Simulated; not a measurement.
# ScZn3 (Fm-3m): convergence test of the k-point mesh, by script

How fine a k-point mesh does ScZn3 (Fm-3m) need? A script is to give a convergence test of the k-point mesh; the system is ScZn3 (Fm-3m).

All numbers are computed with an electronic-structure code through its Python package. Level of theory: DFT r2SCAN+D4, plane waves, PAW.

## 1. Starting point

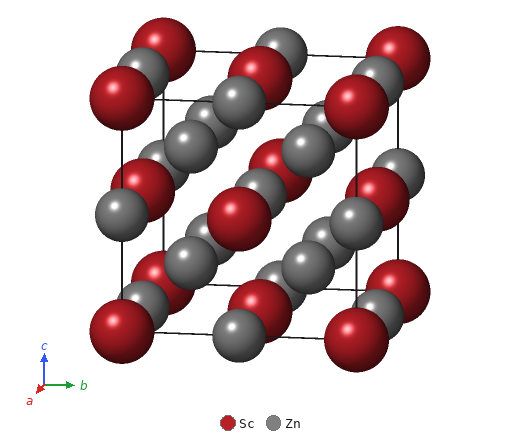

The structure that the script starts from, seen slightly off an axis (scandium red, zinc grey). The cell is the conventional one. Atoms on cell faces are repeated.

The script reads POSCAR_sczn3:

```text
ScZn3
1.0
   0.00000000    3.15638804    3.15638804
   3.15638804    0.00000000    3.15638804
   3.15638804    3.15638804    0.00000000
Sc Zn
1 3
Direct
   0.00000000    0.00000000    0.00000000
   0.25000000    0.25000000    0.25000000
   0.75000000    0.75000000    0.75000000
   0.50000000    0.50000000    0.50000000
```

## 2. Script

The input, kconv_sczn3.py:

```python
import dft
from ase.io import read
from tabulate import tabulate


def main() -> None:
    atoms = read("POSCAR_sczn3", format="vasp")
    system = dft.Crystal.from_ase(atoms)

    job = (
        system.calculation()
        .functional("r2scan", dispersion="D4")
        .occupations("Fermi-Dirac", width=0.05)
        .mixing("msr1", preconditioner="none")
        .scf(tolerance=1e-06)
    )

    rows = []
    for value in [(2, 2, 2), (3, 3, 3), (4, 4, 4), (5, 5, 5), (6, 6, 6), (8, 8, 8)]:
        data = job.kpoints(*value).run(threads=1).report
        rows.append((value, data["free_energy_ev"] / len(data["lattice"]["sites"]), data["n_iterations"], data["n_kpoints"]))

    print(tabulate(rows, headers=["mesh", "F/atom (eV)", "iterations", "k-points"], floatfmt=".4f", tablefmt="grid"))

    for row in rows[:-1]:
        shift = 1000 * (row[1] - rows[-1][1])
        print(f"{row[0]}: {shift:+.2f} meV/atom" + ("  (within 5 meV)" if abs(shift) < 5 else ""))


if __name__ == "__main__":
    main()
```

## 3. The calls as engine input

The package turns the script's settings into the engine's input (first run):

```yaml
crystal:
  lattice:
    - [0.0, 3.15638804, 3.15638804]
    - [3.15638804, 0.0, 3.15638804]
    - [3.15638804, 3.15638804, 0.0]
  atoms:
    - { symbol: Sc, position: [0.0, 0.0, 0.0] }
    - { symbol: Zn, position: [0.25, 0.25, 0.25] }
    - { symbol: Zn, position: [0.75, 0.75, 0.75] }
    - { symbol: Zn, position: [0.5, 0.5, 0.5] }
kpoints:
  mp_grid:
    grid: [2, 2, 2]
hamiltonian:
  xc: r2scan
  dispersion: d4
scf:
  convergence:
    dr2_threshold: 1.0e-06
  mixing:
    algorithm: msr1
    preconditioner: none
  occupations:
    method: fermi_dirac
    width: 0.05
```

## 4. Running it

The run is started by

```
python kconv_sczn3.py
```

What it wrote:

```text
DeckWarning: basis.ecutwfc = 500 eV, auto-derived from the records' recommended cutoffs: set by Sc (their level for a meta-GGA)
+-----------+---------------+--------------+------------+
| mesh      |   F/atom (eV) |   iterations |   k-points |
+===========+===============+==============+============+
| (2, 2, 2) |    -3029.6248 |            8 |          3 |
+-----------+---------------+--------------+------------+
| (3, 3, 3) |    -3029.8083 |            8 |          4 |
+-----------+---------------+--------------+------------+
| (4, 4, 4) |    -3029.8503 |            8 |          8 |
+-----------+---------------+--------------+------------+
| (5, 5, 5) |    -3029.8270 |            8 |         10 |
+-----------+---------------+--------------+------------+
| (6, 6, 6) |    -3029.8296 |            7 |         16 |
+-----------+---------------+--------------+------------+
| (8, 8, 8) |    -3029.8325 |            8 |         29 |
+-----------+---------------+--------------+------------+
(2, 2, 2): +207.74 meV/atom
(3, 3, 3): +24.18 meV/atom
(4, 4, 4): -17.80 meV/atom
(5, 5, 5): +5.49 meV/atom
(6, 6, 6): +2.95 meV/atom  (within 5 meV)
```

(Warnings from the package without file and line.)

Run time: 28 s. Hardware: 1 thread of Arm Neoverse V1, shared host; peak memory 0.62 GiB.

## 5. Inputs of later runs

The engine's inputs for some of the other runs:

Run 2, against run 1:

```diff
@@ -13 +13 @@
-    grid: [2, 2, 2]
+    grid: [3, 3, 3]
```

Run 3, against run 1:

```diff
@@ -13 +13 @@
-    grid: [2, 2, 2]
+    grid: [4, 4, 4]
```

Run 6, against run 1:

```diff
@@ -13 +13 @@
-    grid: [2, 2, 2]
+    grid: [8, 8, 8]
```

Lines on the test bed's own set-up are left out of the output.

## 6. The engine's runs

One row for each of the 6 runs:

```csv
run,k mesh,energy from run 6 (meV/atom),SCF cycles,CPU time (s)
1,"[2, 2, 2]",207.74,8,2.4
2,"[3, 3, 3]",24.18,8,2.7
3,"[4, 4, 4]",-17.80,8,3.8
4,"[5, 5, 5]",5.49,8,3.9
5,"[6, 6, 6]",2.95,7,5
6,"[8, 8, 8]",0.00,8,8.4
```

Energies are free energies F = E - TS of the smeared occupations. 

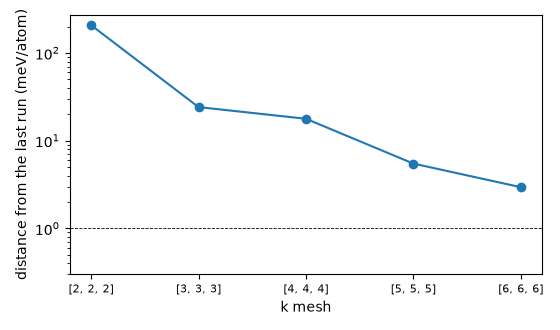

How far each run lies from the last one; the dashed line marks 1 meV/atom.

## 7. Results

| quantity | value |
| --- | --- |
| runs compared | 6 |
| last run but one, from the last | +2.95 meV/atom |
| within 5 meV/atom of the last run from | [6, 6, 6] |

**Reading.** From 6×6×6 on it stays within 5 meV an atom of the value at 8×8×8; the first row (2×2×2) is off by 207.7 meV and the last but one by 2.95 meV. This holds for F at a smearing of 0.05 eV; a narrower one needs a denser mesh. It goes up and down, since the sum over k-points isn't variational. The last run costs about 3.5 times the first. Caveats:
- Spin is left out of this run.
- This cell is a computed structure, which may not be the phase found in nature.
- Shifts are counted from the finest mesh, which is itself no proven limit.
